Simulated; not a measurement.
**Run report: InGa3N4, single-point calculation**

- system: InGa3N4 (P1, 8 atoms in the cell)
- method: DFT PBEsol, scalar-relativistic, plane waves, PAW, PAW set soft_1, no spin polarisation

The structure derives from a Materials Project entry. Figures and captions count atoms from 1; the log counts them from 0 in places.

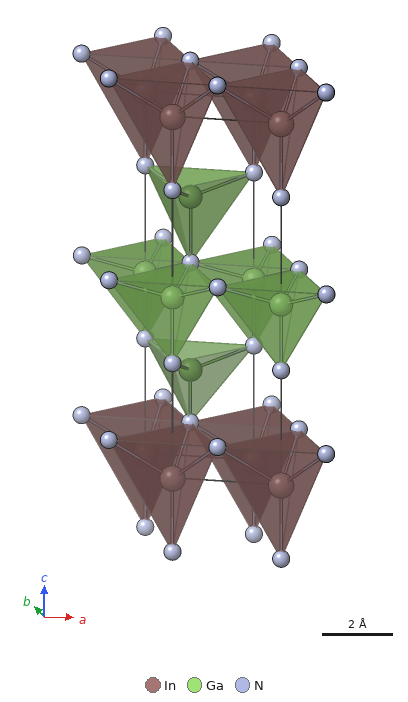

*The structure as given in the input (polyhedral view of the cell of the calculation, set on other vectors, seen slightly off an axis; polyhedra are completed across the faces of the cell).*

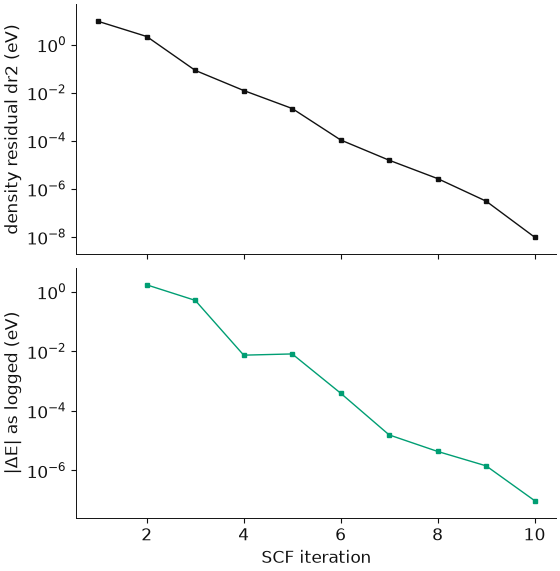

*Convergence of the self-consistent field: density residual dr2 and size of the energy change against the SCF iteration.*

The residual falls at every step.

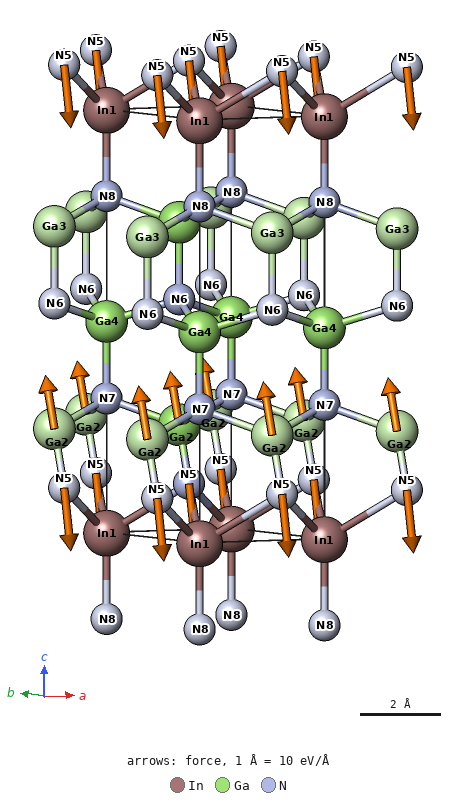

*Forces on the atoms as orange arrows (ball-and-stick view of the cell of the calculation, set on other vectors, seen at an oblique angle; neighbours outside the cell are drawn fainter; atoms are numbered from 1 in the order of the input); the smallest are left out.*

The largest act on N5 (16.21 eV/Å); Ga2 (14.00 eV/Å). The geometry is not a stationary point of this energy.

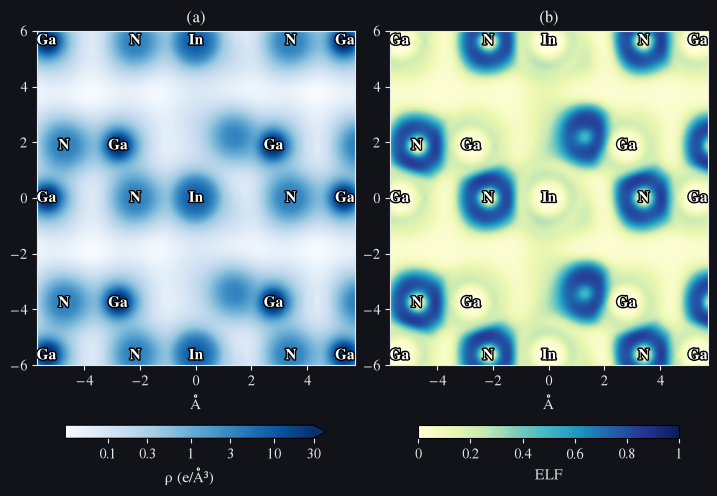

*(a) valence charge density (pseudo); (b) ELF on the (110) plane of the conventional cell.*

In–N (2.17 Å): ρ at the midpoint is about 0.56 e/Å³; the ELF is about 0.25 at the midpoint. Away from the nuclei the density in this plane falls to 0.03 e/Å³ at its lowest. Core electrons are frozen (PAW), so the fields are smoothed inside the atomic spheres.

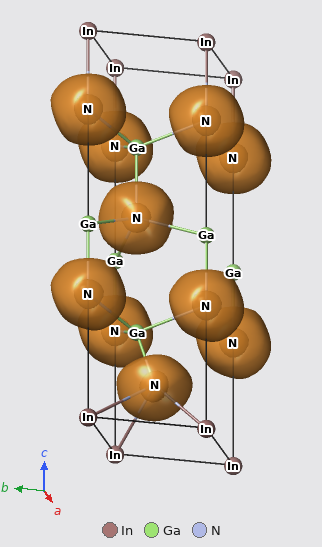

*Isosurface of the electron localisation function at 0.6 (orange), seen at an oblique angle. Only the valence region is drawn (cores and ρ < 0.01 e/Å³ removed). Sticks mark near contacts. The outline is the cell set on symmetry axes.*

Profiles from the grid: Ga–N (1.52 Å): the ELF is about 0.55 at the midpoint. In–N (1.97 Å): the ELF is about 0.25 at the midpoint.

These pictures come from the run below.

The input
```yaml
crystal:
  lattice:
    - [3.2642268246, 0.0, 0.0]
    - [-1.6321134123, 2.8269033538, 0.0]
    - [0.0, 0.0, 10.7145263962]
  atoms:
    - { symbol: In, position: [0.0, 0.0, 0.9978541489] }
    - { symbol: Ga, position: [0.6666666667, 0.3333333333, 0.2593606317] }
    - { symbol: Ga, position: [0.6666666667, 0.3333333333, 0.7380102985] }
    - { symbol: Ga, position: [0.0, 0.0, 0.4985443663] }
    - { symbol: "N", position: [0.5026552596, 0.2132686504, 0.1246550012] }
    - { symbol: "N", position: [0.6666666667, 0.3333333333, 0.5561033219] }
    - { symbol: "N", position: [0.0, 0.0, 0.3167123545] }
    - { symbol: "N", position: [0.0, 0.0, 0.7953598706] }
basis:
  ecutwfc: 420
kpoints:
  mp_grid: { grid: [9, 9, 4] }
hamiltonian:
  xc: pbesol
  pseudopotentials: { kind: paw, paw: { folder: soft_1 } }
scf:
  occupations: { method: gaussian, width: 0.05 }
output:
  forces: true
  stress: true
  eigenvalues: true
  write_density: true
  write_potential: true
  elf: true
  volumetric_format: npy
```

Command:
```bash
dft run input.yaml --threads 4 --pin off --max-ram 8192MiB --backend cpu --events-out ev --progress --plain --runs-dir out
```

The program's output
```
Warning: [file] the record states the generating functional pbe (its physics header spells it `PBE`), which answers neither for hamiltonian.xc's functional nor for the pbesol family's — results may be inconsistent (PPs are generated against a specific XC)
Warning: [file] the record states the generating functional pbe (its physics header spells it `PBE`), which answers neither for hamiltonian.xc's functional nor for the pbesol family's — results may be inconsistent (PPs are generated against a specific XC)
Warning: [file] the record states the generating functional pbe (its physics header spells it `PBE`), which answers neither for hamiltonian.xc's functional nor for the pbesol family's — results may be inconsistent (PPs are generated against a specific XC)
Engine: dft, x86_64-unknown-linux-gnu
Pseudopotentials: kind: paw
Pseudopotential: In, paw, valence charge 13, recommended cutoff 420 eV (normal), [file]
Pseudopotential: Ga, paw, valence charge 13, recommended cutoff 420 eV (normal), [file]
Pseudopotential: N, paw, valence charge 5, recommended cutoff 420 eV (normal), [file]
Functional definition: PBEsol
  exchange = pbesol_x
  correlation = pbesol_c
Crystal: 8 atoms, lattice volume = 98.870 Å³
Basis set: ecut = 420 eV, 1955 PW (Γ), exchange–correlation on 48×48×144 points (8 copies of the dense FFT grid, shifted against one another)
Bands: 44, of which v1, the nominal top of the filled ones, is band 36 counted from 1 (35 counted from 0)
Symmetry: 1 space group operations
Space group: P1 (ITA 1), of the structure as read, at distance tolerance 4.6e-5 Å
k-points: 163 of 324 (time reversal used)
Non-local potential: In, projectors of the file, l = 0: 2, l = 1: 2, l = 2: 2, l = 3: 1
Non-local potential: Ga, projectors of the file, l = 0: 2, l = 1: 2, l = 2: 3, l = 3: 1
Non-local potential: N, projectors of the file, l = 0: 2, l = 1: 2, l = 2: 1
PAW form: soft (Blöchl's): semilocal exchange-correlation on the pseudo side does not see the compensation charge
PAW frozen core: In, regenerated for the run's functional, and the local potential with it (the file was generated under x = pbe(κ = 0.804, μ = 0.2195149727645171), c = pbe(β = 0.06672455060314922))
PAW frozen core: Ga, regenerated for the run's functional, and the local potential with it (the file was generated under x = pbe(κ = 0.804, μ = 0.2195149727645171), c = pbe(β = 0.06672455060314922))
PAW frozen core: N, regenerated for the run's functional, and the local potential with it (the file was generated under x = pbe(κ = 0.804, μ = 0.2195149727645171), c = pbe(β = 0.06672455060314922))
PAW one-centre angular grid: In, 590 points (default); XC on 64 Gauss nodes
PAW one-centre angular grid: Ga, 590 points (default); XC on 64 Gauss nodes
PAW one-centre angular grid: N, 110 points (default); XC on 64 Gauss nodes
Initial density: superposition of atomic densities (chi_scale 0.1, normalization cell, long waves kept (reshape's long-wave potential 0.85 eV rms))
Initial wavefunctions: pseudopotential atomic-orbital guess
Functional: x = pbesol(κ = 0.804, μ = 0.12345679012345678), c = pbesol(β = 0.046)
SCF iter   1: F=—  HF=-18270.471176 eV  |F-HF|=—  |Δ(HF+E_count)|=         —  Δρ=9.48e-2  dr2=9.16e0  ethr=3.10e-3  ⟨swp⟩=6.0  Hψ=26549  notcnv=0
preconditioner: auto → Resta (q_TF=auto, 2.588 Å⁻¹)  ε∞=5.0  [insulator: Δε(μ)=0.167 eV  Ē_g=15.889 eV  σ=0.050 eV  W_gap=0.98  n_scr=38 (ndim 8)  ℏωp=31.7 eV  f_vac=0.000  D(μ)=0.01/eV (n_scr^D=0)  ε∞_Penn≈5.0]
SCF iter   2: F=—  HF=-18268.791516 eV  |F-HF|=—  |Δ(HF+E_count)|=    1.68e0  Δρ=4.57e-2  dr2=2.15e0  ethr=3.10e-3  ⟨swp⟩=2.0  Hψ=14681  notcnv=0  defer=478
SCF iter   3: F=—  HF=-18268.284836 eV  |F-HF|=—  |Δ(HF+E_count)|=   5.07e-1  Δρ=8.77e-3  dr2=8.39e-2  ethr=2.99e-3  ⟨swp⟩=2.3  Hψ=10532  notcnv=0  defer=478
SCF iter   4: F=—  HF=-18268.277484 eV  |F-HF|=—  |Δ(HF+E_count)|=   7.35e-3  Δρ=4.52e-3  dr2=1.22e-2  ethr=1.17e-4  ⟨swp⟩=2.3  Hψ=15190  notcnv=0  defer=478
SCF iter   5: F=—  HF=-18268.269400 eV  |F-HF|=—  |Δ(HF+E_count)|=   8.08e-3  Δρ=1.35e-3  dr2=2.18e-3  ethr=1.69e-5  ⟨swp⟩=2.0  Hψ=13432  notcnv=0  defer=479
SCF iter   6: F=—  HF=-18268.269789 eV  |F-HF|=—  |Δ(HF+E_count)|=   3.89e-4  Δρ=3.23e-4  dr2=1.07e-4  ethr=3.03e-6  ⟨swp⟩=2.0  Hψ=12072  notcnv=0  defer=479
SCF iter   7: F=—  HF=-18268.269804 eV  |F-HF|=—  |Δ(HF+E_count)|=   1.55e-5  Δρ=1.47e-4  dr2=1.54e-5  ethr=1.49e-7  ⟨swp⟩=2.0  Hψ=12561  notcnv=0  defer=479
SCF iter   8: F=—  HF=-18268.269800 eV  |F-HF|=—  |Δ(HF+E_count)|=   4.32e-6  Δρ=5.20e-5  dr2=2.65e-6  ethr=2.14e-8  ⟨swp⟩=2.0  Hψ=12636  notcnv=0  defer=479
SCF iter   9: F=—  HF=-18268.269801 eV  |F-HF|=—  |Δ(HF+E_count)|=   1.42e-6  Δρ=1.57e-5  dr2=3.06e-7  ethr=3.69e-9  ⟨swp⟩=2.3  Hψ=11173  notcnv=0  defer=479
SCF iter  10: F=-18268.269802 eV  HF=-18268.269802 eV  |F-HF|=4.64e-9  |Δ(HF+E_count)|=   9.67e-8  Δρ=3.17e-6  dr2=9.75e-9  ethr=1.39e-10  ⟨swp⟩=14.8  Hψ=50655  notcnv=0
SCF 1 converged in 10 iterations: F = -18268.269802 eV  dr2 = 9.75e-9
  greatest PAW one-centre occupation: 0.996 electrons in one spin orbital (limit 2), on the Ga atom at site 1 (counted from 0), in its partial waves of l = 2
SCF converged after 10 iterations
Free energy (F): -18268.269802 eV
Harris-Foulkes:  -18268.269802 eV  (|F-HF|=4.64e-9)
Internal energy: -18268.269758 eV  (E = F + TS)
E sigma→0 (E₀):  -18268.269780 eV
Entropy (-TS):   -0.000043 eV (-0.005 meV/atom)
Fermi energy:    10.385541 eV
--- Per-component energies (eV) ---
  E_band       = -26.472429
  E_kinetic    = 1070.098118
  E_local      = -5687.595085  (includes V_loc(G=0)·N_el)
  E_nonlocal   = 204.402852
  E_hartree    = 3272.985383
  E_xc         = -564.521638
  E_vxc        = -556.505882  (∫ρ·V_xc dr)
  E_paw        = -10500.733573  (= ΣΔE_a)
  E_vpaw       = -1602.847665  (= ΣTr[D̂ρ^β])
  E_aug_tail   = 0.003048  (compensation charges beyond the density's cutoff)
  E_ewald      = -6065.846099
  E_core_change = 2.937236  (= ΣΔE_core)
  E_smearing   = -0.000043  (= −TS)
  E_closure    = 0.000000  (closes the sum)
  Σ components = -18268.269802   (vs F -18268.269802, Δ=0.00e0)
--- Forces (eV/Å), atoms counted from 1 ---
  atom   1  In    -1.94755088    -0.88534486     1.09894302
  atom   2  Ga     3.06862762     3.12663573    13.29823170
  atom   3  Ga     0.00984327     0.00211711    -0.46519153
  atom   4  Ga    -0.00768520    -0.01348409    -0.60922090
  atom   5  N     -0.74612067    -1.93145813   -16.07438056
  atom   6  N     -0.00575623    -0.00303833     0.65460156
  atom   7  N     -0.34663829    -0.25263464     1.68245404
  atom   8  N     -0.02470913    -0.04278321     0.41455610
  max |Σ_I F_I| component: 1.05e-5 eV/Å
--- Stress (GPa, compression-positive) ---
        1.527457       3.786021      10.381829
        3.786021      -2.562202       8.627035
       10.381829       8.627035      31.897767
  P = ⅓ Tr σ = 10.2877 GPa (102.877 kbar)
--- Band table (eV; the first three rows and the last of 163) ---
  k-point 0: bands = ["-6.5943", "-6.2228", "-5.7013", "-4.9842", "-4.4289", "-4.4253", "-4.3047", "-4.2435", "-4.2009", "-4.1922", "-4.1566", "-3.9795", "-3.8282", "-3.7913", "-3.6979", "-3.6973", "-3.4984", "-3.4846", "-3.3586", "-3.3107", "-3.2652", "-3.1595", "-3.0636", "-1.6978", "2.2930", "5.2739", "5.7035", "8.1183", "8.1490", "8.8275", "8.8689", "9.0180", "9.2674", "9.3682", "10.0659", "10.1791", "10.4460", "12.8294", "13.1283", "13.9586", "16.0540", "18.0463", "18.6924", "18.7128"]
  k-point 1: bands = ["-6.5756", "-6.2549", "-5.6928", "-4.9851", "-4.4288", "-4.4253", "-4.3038", "-4.2453", "-4.2009", "-4.1923", "-4.1565", "-3.9801", "-3.8280", "-3.7765", "-3.6980", "-3.6973", "-3.4988", "-3.4850", "-3.3632", "-3.3249", "-3.2652", "-3.1578", "-3.0012", "-1.7927", "2.5455", "4.4371", "6.5731", "8.1278", "8.1495", "8.6512", "8.7833", "8.8801", "9.1272", "9.3616", "10.1069", "10.2178", "10.8090", "12.5668", "13.1319", "14.0691", "16.0669", "18.1386", "18.7007", "18.7054"]
  k-point 2: bands = ["-6.5531", "-6.2902", "-5.6850", "-4.9859", "-4.4288", "-4.4253", "-4.3028", "-4.2470", "-4.2010", "-4.1923", "-4.1565", "-3.9806", "-3.8278", "-3.7620", "-3.6981", "-3.6974", "-3.4993", "-3.4855", "-3.3696", "-3.3330", "-3.2652", "-3.1571", "-2.9335", "-1.8935", "2.9500", "3.7999", "7.3420", "7.9868", "8.1491", "8.1502", "8.7270", "8.8739", "9.1608", "9.3611", "10.1103", "10.2231", "11.1999", "12.2558", "13.1314", "14.1577", "16.0787", "18.2578", "18.6915", "18.7150"]
  k-point 162: bands = ["-6.2931", "-5.8273", "-5.3389", "-4.7144", "-4.3772", "-4.3167", "-4.3007", "-4.1866", "-4.1699", "-4.0913", "-4.0200", "-3.9158", "-3.8370", "-3.5937", "-3.5721", "-3.4894", "-3.4496", "-3.3640", "-3.3188", "-3.0608", "-2.8894", "-2.3620", "-1.8925", "-1.0609", "3.1436", "3.6702", "4.0081", "5.0746", "5.8324", "6.3057", "6.9209", "7.2302", "7.6834", "7.7876", "8.9216", "9.5754", "12.0575", "13.4657", "14.7412", "15.0383", "15.8052", "16.4583", "16.8745", "17.3585"]
```

Summary

```tsv
quantity	value
outcome	converged
space group (tolerance 0.01 Å)	P1 (1)
electrons treated	72
free energy	−18268.2698 eV
Fermi energy	10.386 eV
gap on the k-point mesh	0.13 eV
pressure	10.29 GPa
largest force (length of the vector)	16.207 eV/Å
hardware	4 threads of AMD EPYC (Zen 5), 32 GiB of memory available, shared host
wall time	7.2 s (CPU time 28 s)
peak memory	0.85 GiB
```

Warnings of the run: the PAW datasets were made with another functional.
